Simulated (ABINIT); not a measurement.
# Electron bands of CsSnBr₃

CsSnBr₃ (space group Pm3̄m, No. 221), a = 5.785 Å. The bands below were taken from a PBE calculation by ABINIT (a plane-wave cutoff of 1034 eV). Dots are the computed points. Zero is the top of the valence band.

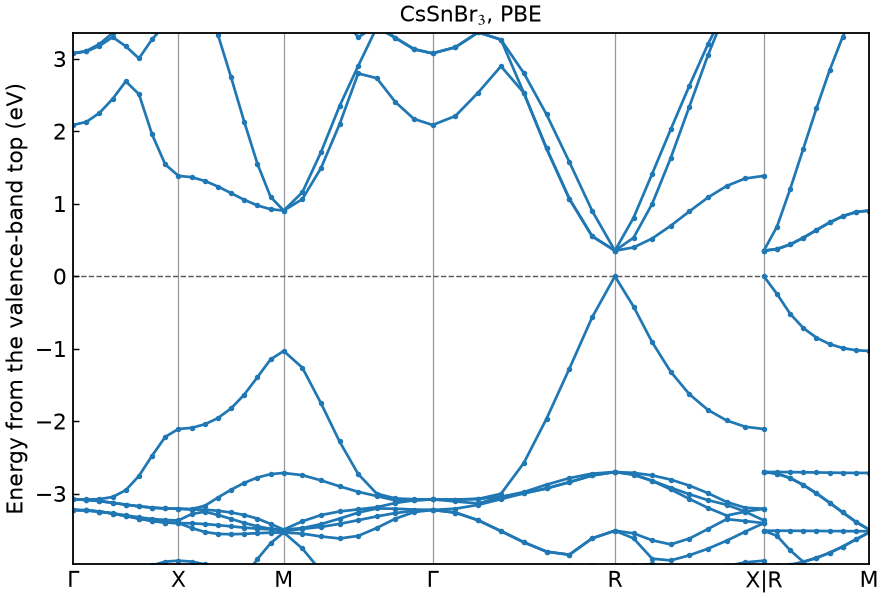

Both band edges lie at R on this path. The gap is 0.35 eV and direct on this path, to within 0.01 eV. Spin–orbit coupling is left out; with Sn in the crystal it would split and shift some of these bands, gaps included.

Wall times in the study that this comes from, which may hold more runs than are used here (ABINIT, PBE, CsSnBr3, 5 atoms, cutoff 38 Ha), all on 8 MPI ranks of Arm Neoverse N1, shared host:

| run | k-mesh | wall time |
| --- | --- | --- |
| SCF | 4×4×4 | 3.1 min |
| bands | – | 4.5 min |

Each time is that of one step. Some steps read the files of earlier runs, which need not all be listed here.
